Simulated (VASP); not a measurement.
# Zone-centre vibrations of CdTe

CdTe (space group F4̄3m, No. 216); a = 6.419 Å. The modes were computed with LDA in VASP (6 × 6 × 6 k-points), at the computed lattice constants. Each line is drawn with a width of 4 cm⁻¹, chosen for the plot; the lines are those of transverse modes, and the longitudinal ones of polar modes lie higher.

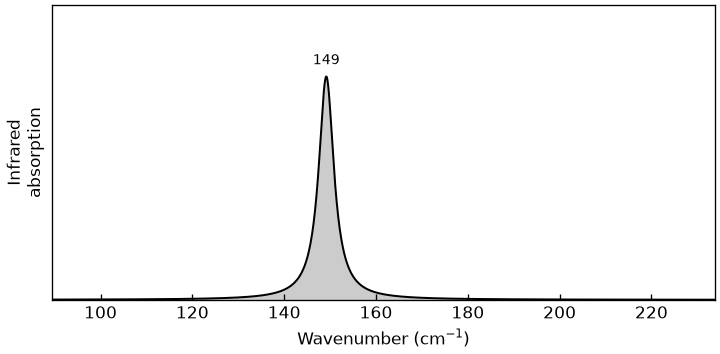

With two atoms in the primitive cell there are 3 optical modes. The two transverse ones lie at 149.2 cm⁻¹; the longitudinal one is lifted by its electric field.

Measured cost: 2.3 min on 2 MPI ranks of AMD EPYC 7R43 (Zen 3), shared host (VASP, DFPT phonons and dielectric response, LDA, CdTe, 2 atoms, k-mesh 6×6×6, cutoff 450 eV).
